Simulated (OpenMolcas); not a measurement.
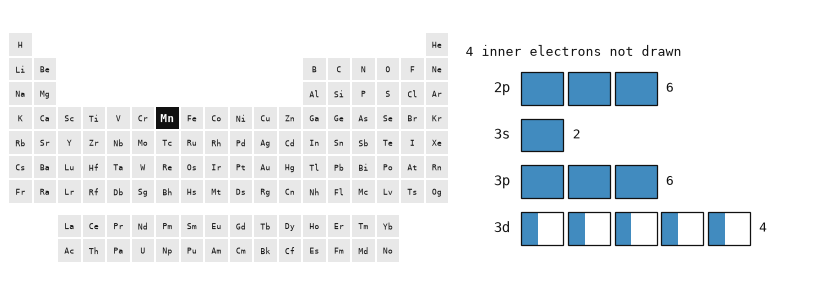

Left, the place of manganese in the periodic table; right, the outer shells of the leading configuration of the lowest level: a box for each of the 2l + 1 orbitals, shaded by the share of the shell that is filled, with the electron count at the right.

**Mn³⁺: multiconfigurational calculation (part 1 of 2)**

Mn³⁺, among 6 point charges of −1.5 e at 2.06 Å, octahedron (Oh), whose field is part of the energies. Computed at this level: state-averaged CASSCF, active space 4 electrons in the shell 3d, basis ANO-RCC-VDZP, DKH2 scalar Hamiltonian, spin-orbit coupling by RASSI with atomic mean-field integrals (OpenMolcas).

The input:
```
&GATEWAY
Coord
1

Mn 0.0 0.0 0.0
Basis=ANO-RCC-VDZP
Group=XYZ
NoMove
AngMom=0.0 0.0 0.0
AMFI
XField
3 Angstrom 0
2.060000 0.000000 0.000000 -1.500000
0.000000 2.060000 0.000000 -1.500000
0.000000 0.000000 2.060000 -1.500000
&SEWARD
&RASSCF
FileOrb=start.orb
Symmetry=1
Spin=5
nActEl=4 0 0
Inactive=3 6
Ras2=5 0
CIRoot=5 5 1
SDav=5
CIMx=300
Iter=120 100
PrWF=0.3
OrbListing=Nothing
MaxOrb=0
>>> COPY $Project.JobIph JOB001
&RASSCF
FileOrb=start.orb
Symmetry=1
Spin=3
nActEl=4 0 0
Inactive=3 6
Ras2=5 0
CIRoot=45 45 1
SDav=45
CIMx=300
Iter=120 100
PrWF=0.3
OrbListing=Nothing
MaxOrb=0
>>> COPY $Project.JobIph JOB002
&RASSCF
FileOrb=start.orb
Symmetry=1
Spin=1
nActEl=4 0 0
Inactive=3 6
Ras2=5 0
CIRoot=50 50 1
SDav=50
CIMx=300
Iter=120 100
PrWF=0.3
OrbListing=Nothing
MaxOrb=0
>>> COPY $Project.JobIph JOB003
&RASSI
NrOfJobIphs=3 5 45 50
1 2 3 4 5
1 2 3 4 5 6 7 8 9 10 11 12 13 14 15 16 17 18 19 20 21 22 23 24 25 26 27
28 29 30 31 32 33 34 35 36 37 38 39 40 41 42 43 44 45
1 2 3 4 5 6 7 8 9 10 11 12 13 14 15 16 17 18 19 20 21 22 23 24 25 26 27
28 29 30 31 32 33 34 35 36 37 38 39 40 41 42 43 44 45 46 47 48 49 50
IphNames
JOB001
JOB002
JOB003
EJob
SpinOrbit
DIPRint=1.0
SOCoupling=1000.0
Subsets=2
Property=9
'ANGMOM' 1 'ANGMOM' 2 'ANGMOM' 3 'MLTPL  1' 1 'MLTPL  1' 2 'MLTPL  1' 3
'AMFI' 1 'AMFI' 2 'AMFI' 3
SOProperty=3
'ANGMOM' 1 'ANGMOM' 2 'ANGMOM' 3
```

The file start.orb holds starting orbitals from an earlier step. A driver script formed the levels outside the program, from RASSI's spin-orbit matrix and the active-space energies, averaged over the components of each term or state.

Hardware: 1 CPU thread, shared host.

Launched with:
```bash
OMP_NUM_THREADS=1 MOLCAS_MEM=1689 MOLCAS_PROJECT=a pymolcas a.inp > a.log  # once for each step of the input, in one work folder
```

Log (extracts):
```
--- SEWARD ---
Basis set label: MN.ANO-RCC...5S4P2D1F.

      Electronic valence basis set:
      ------------------
      Associated Effective Charge  25.000000 au
      Associated Actual Charge     25.000000 au
      Nuclear Model: Point charge

      Shell  nPrim  nBasis  Cartesian Spherical Contaminant
         s      21       5        X
         p      15       4        X
         d      10       2                 X
         f       6       1                 X
                  Relativistic Douglas-Kroll-Hess integrals:
                    - DKH order of Hamiltonian: 2
                    - DKH order of Properties : 0
                  Atomic mean-field integrals
--- RASSCF ---
Wave function specifications:
      -----------------------------

      Number of closed shell electrons          18
      Number of electrons in active shells       4
      Max number of holes in RAS1 space          0
      Max nr of electrons in RAS3 space          0
      Number of inactive orbitals                9
      Number of active orbitals                  5
      Number of secondary orbitals              20
      Spin quantum number                      2.0
      State symmetry                             1
Orbital specifications:
      -----------------------

      Symmetry species                           1   2
                                                ag  au
      Frozen orbitals                            0   0
      Inactive orbitals                          3   6
      Active orbitals                            5   0
      RAS1 orbitals                              0   0
      RAS2 orbitals                              5   0
      RAS3 orbitals                              0   0
      Secondary orbitals                         7  13
      Deleted orbitals                           0   0
      Number of basis functions                 15  19
      Number of CSFs                             5
      Number of root(s) required                 5
      Iter CI   SX   CI       RASSCF       Energy    max ROT     max BLB   max BLB  Level Ln srch  Step   QN
          iter iter root      energy       change     param      element    value   shift minimum  type update
 Nr of preliminary CI iterations:   1
      Total energies have been shifted. Add                -1000.00 au
        1   1    5    0  -162.15987765    0.00E+00  -1.81E-01*   5  11 2 -3.32E-01*  0.00   0.00    SX    NO
        2   1    5    0  -162.31243707   -1.53E-01*  6.16E-02    6  12 2  2.31E-01*  0.24   0.00    SX    NO
        3   1    5    0  -162.33493587   -2.25E-02* -3.18E-02    6  12 2 -7.51E-02*  0.10   0.00    SX    NO
        4   1    5    0  -162.33851122   -3.58E-03*  1.58E-02    6  12 2  4.18E-02*  0.16   0.00    SX    NO
        5   1    5    0  -162.33950176   -9.91E-04*  5.15E-03    6  12 2 -2.02E-02*  0.13   0.67    QN   YES
        6   1    4    0  -162.33981467   -3.13E-04* -6.52E-05    6  12 2 -2.75E-04*  0.14   1.01    QN   YES
        7   1    3    0  -162.33981472   -5.38E-08*  7.87E-07    4   7 2 -3.70E-06   0.14   1.01    QN   YES
        8   1    2    0  -162.33981472   -1.14E-11  -1.11E-07    4   7 2 -6.10E-07   0.14   1.16    QN   YES
      Convergence after  8 iterations
        9   1    2    0  -162.33981472   -2.27E-13  -1.11E-07    3   9 1 -1.01E-08   0.14   1.16    QN   YES
      Natural orbitals and occupation numbers for root  1
      sym 1:   1.000000   1.000000   0.000000   1.000000   1.000000
      Natural orbitals and occupation numbers for root  2
      sym 1:   1.000000   0.000000   1.000000   1.000000   1.000000
      Natural orbitals and occupation numbers for root  3
      sym 1:   1.000000   1.000000   1.000000   0.000000   1.000000
::    RASSCF root number  1 Total energy:  -1162.34616523
::    RASSCF root number  2 Total energy:  -1162.34616523
::    RASSCF root number  3 Total energy:  -1162.33558105
::    RASSCF root number  4 Total energy:  -1162.33558105
::    RASSCF root number  5 Total energy:  -1162.33558105
--- RASSCF ---
Wave function specifications:
      -----------------------------

      Number of closed shell electrons          18
      Number of electrons in active shells       4
      Max number of holes in RAS1 space          0
      Max nr of electrons in RAS3 space          0
      Number of inactive orbitals                9
      Number of active orbitals                  5
      Number of secondary orbitals              20
      Spin quantum number                      1.0
      State symmetry                             1
Orbital specifications:
      -----------------------

      Symmetry species                           1   2
                                                ag  au
      Frozen orbitals                            0   0
      Inactive orbitals                          3   6
      Active orbitals                            5   0
      RAS1 orbitals                              0   0
      RAS2 orbitals                              5   0
      RAS3 orbitals                              0   0
      Secondary orbitals                         7  13
      Deleted orbitals                           0   0
      Number of basis functions                 15  19
      Number of CSFs                            45
      Number of root(s) required                45
      Iter CI   SX   CI       RASSCF       Energy    max ROT     max BLB   max BLB  Level Ln srch  Step   QN
          iter iter root      energy       change     param      element    value   shift minimum  type update
 Nr of preliminary CI iterations:   1
      Total energies have been shifted. Add                -1000.00 au
        1   1    3    0  -162.17563130    0.00E+00   1.71E-02    4  11 1 -1.79E-02*  0.14   0.00    SX    NO
        2   1    5    0  -162.17669324   -1.06E-03* -4.98E-03    6  10 2 -1.94E-02*  0.11   0.00    SX    NO
        3   1    4    0  -162.17683281   -1.40E-04*  3.24E-03    6  10 2  7.07E-03*  0.12   0.00    SX    NO
        4   1    4    0  -162.17686743   -3.46E-05*  1.57E-03    6  10 2 -4.15E-03*  0.12   0.00    SX    NO
        5   1    4    0  -162.17687654   -9.11E-06*  5.49E-04    6  10 2  2.08E-03*  0.12   0.66    QN   YES
        6   1    3    0  -162.17687993   -3.39E-06* -4.18E-06    4  11 1 -5.42E-06   0.12   1.00    QN   YES
        7   1    2    0  -162.17687993   -1.32E-10   4.56E-07    6  10 2 -1.52E-06   0.12   1.13    QN   YES
      Convergence after  7 iterations
        8   1    2    0  -162.17687993   -4.09E-12   4.56E-07    3   9 1  6.39E-08   0.12   1.13    QN   YES
      Natural orbitals and occupation numbers for root  1
      sym 1:   0.997109   0.147619   1.535968   0.994877   0.324428
      Natural orbitals and occupation numbers for root  2
      sym 1:   1.544213   0.163637   0.987684   1.002496   0.301970
      Natural orbitals and occupation numbers for root  3
      sym 1:   1.543674   0.303697   1.002457   0.987821   0.162351
::    RASSCF root number  1 Total energy:  -1162.24341826
::    RASSCF root number  2 Total energy:  -1162.24341826
::    RASSCF root number  3 Total energy:  -1162.24341826
::    RASSCF root number  4 Total energy:  -1162.23828697
::    RASSCF root number  5 Total energy:  -1162.23828697
::    RASSCF root number  6 Total energy:  -1162.23298402
::    RASSCF root number  7 Total energy:  -1162.23298402
::    RASSCF root number  8 Total energy:  -1162.23298402
::    RASSCF root number  9 Total energy:  -1162.23266410
::    RASSCF root number 10 Total energy:  -1162.23266410
::    RASSCF root number 11 Total energy:  -1162.23266410
::    RASSCF root number 12 Total energy:  -1162.22276820
::    RASSCF root number 13 Total energy:  -1162.22262976
::    RASSCF root number 14 Total energy:  -1162.22262976
::    RASSCF root number 15 Total energy:  -1162.22262976
::    RASSCF root number 16 Total energy:  -1162.21750675
::    RASSCF root number 17 Total energy:  -1162.21750675
::    RASSCF root number 18 Total energy:  -1162.21750675
::    RASSCF root number 19 Total energy:  -1162.21286128
::    RASSCF root number 20 Total energy:  -1162.20766534
::    RASSCF root number 21 Total energy:  -1162.20766534
::    RASSCF root number 22 Total energy:  -1162.20766534
::    RASSCF root number 23 Total energy:  -1162.20679041
::    RASSCF root number 24 Total energy:  -1162.20679041
::    RASSCF root number 25 Total energy:  -1162.20614290
::    RASSCF root number 26 Total energy:  -1162.20614290
::    RASSCF root number 27 Total energy:  -1162.20614290
::    RASSCF root number 28 Total energy:  -1162.19775353
::    RASSCF root number 29 Total energy:  -1162.19775353
::    RASSCF root number 30 Total energy:  -1162.19775353
--- RASSCF ---
Wave function specifications:
      -----------------------------

      Number of closed shell electrons          18
      Number of electrons in active shells       4
      Max number of holes in RAS1 space          0
      Max nr of electrons in RAS3 space          0
      Number of inactive orbitals                9
      Number of active orbitals                  5
      Number of secondary orbitals              20
      Spin quantum number                      0.0
      State symmetry                             1
Orbital specifications:
      -----------------------

      Symmetry species                           1   2
                                                ag  au
      Frozen orbitals                            0   0
      Inactive orbitals                          3   6
      Active orbitals                            5   0
      RAS1 orbitals                              0   0
      RAS2 orbitals                              5   0
      RAS3 orbitals                              0   0
      Secondary orbitals                         7  13
      Deleted orbitals                           0   0
      Number of basis functions                 15  19
      Number of CSFs                            50
      Number of root(s) required                50
      Iter CI   SX   CI       RASSCF       Energy    max ROT     max BLB   max BLB  Level Ln srch  Step   QN
          iter iter root      energy       change     param      element    value   shift minimum  type update
 Nr of preliminary CI iterations:   1
      Total energies have been shifted. Add                -1000.00 au
        1   1    3    0  -162.09603890    0.00E+00   8.55E-03    4  11 1 -8.97E-03*  0.12   0.00    SX    NO
        2   1    4    0  -162.09630366   -2.65E-04* -2.62E-03    6  10 2 -9.86E-03*  0.11   0.00    SX    NO
        3   1    4    0  -162.09634030   -3.66E-05* -1.70E-03    6  10 2  3.70E-03*  0.11   0.00    SX    NO
        4   1    4    0  -162.09634967   -9.37E-06* -8.44E-04    6  10 2 -2.19E-03*  0.11   0.00    SX    NO
        5   1    4    0  -162.09635224   -2.57E-06*  2.98E-04    6  10 2  1.12E-03*  0.11   0.65    QN   YES
        6   1    3    0  -162.09635324   -9.97E-07*  1.62E-06    6   7 2  2.58E-06   0.11   1.00    QN   YES
        7   1    2    0  -162.09635324   -2.59E-11  -2.09E-07    6  10 2 -7.17E-07   0.11   1.13    QN   YES
      Convergence after  7 iterations
        8   1    2    0  -162.09635324    9.09E-13  -2.09E-07    3   9 1  1.46E-08   0.11   1.13    QN   YES
      Natural orbitals and occupation numbers for root  1
      sym 1:   1.275591   0.333797   0.851993   1.272436   0.266183
      Natural orbitals and occupation numbers for root  2
      sym 1:   1.414687   0.266183   0.994244   0.991089   0.333797
      Natural orbitals and occupation numbers for root  3
      sym 1:   0.781332   0.266463   1.605839   1.214277   0.132089
::    RASSCF root number  1 Total energy:  -1162.19074453
::    RASSCF root number  2 Total energy:  -1162.19074453
::    RASSCF root number  3 Total energy:  -1162.19066207
::    RASSCF root number  4 Total energy:  -1162.19066207
::    RASSCF root number  5 Total energy:  -1162.19066207
::    RASSCF root number  6 Total energy:  -1162.18535426
::    RASSCF root number  7 Total energy:  -1162.18206861
::    RASSCF root number  8 Total energy:  -1162.18206861
::    RASSCF root number  9 Total energy:  -1162.18206861
::    RASSCF root number 10 Total energy:  -1162.18139734
::    RASSCF root number 11 Total energy:  -1162.18028275
::    RASSCF root number 12 Total energy:  -1162.18028275
::    RASSCF root number 13 Total energy:  -1162.18028275
::    RASSCF root number 14 Total energy:  -1162.17405759
::    RASSCF root number 15 Total energy:  -1162.17405759
::    RASSCF root number 16 Total energy:  -1162.17405759
::    RASSCF root number 17 Total energy:  -1162.16897604
::    RASSCF root number 18 Total energy:  -1162.16897604
::    RASSCF root number 19 Total energy:  -1162.16056313
::    RASSCF root number 20 Total energy:  -1162.16056313
::    RASSCF root number 21 Total energy:  -1162.16056313
::    RASSCF root number 22 Total energy:  -1162.15848850
::    RASSCF root number 23 Total energy:  -1162.13844459
::    RASSCF root number 24 Total energy:  -1162.13844459
::    RASSCF root number 25 Total energy:  -1162.13791225
::    RASSCF root number 26 Total energy:  -1162.12518527
::    RASSCF root number 27 Total energy:  -1162.12518527
::    RASSCF root number 28 Total energy:  -1162.12518527
::    RASSCF root number 29 Total energy:  -1162.09857380
::    RASSCF root number 30 Total energy:  -1162.09857380
```

(Continued in part 2.) Outcome of the run: converged.

The OpenMolcas run behind this took 42 s of wall time on one thread (processor not recorded).
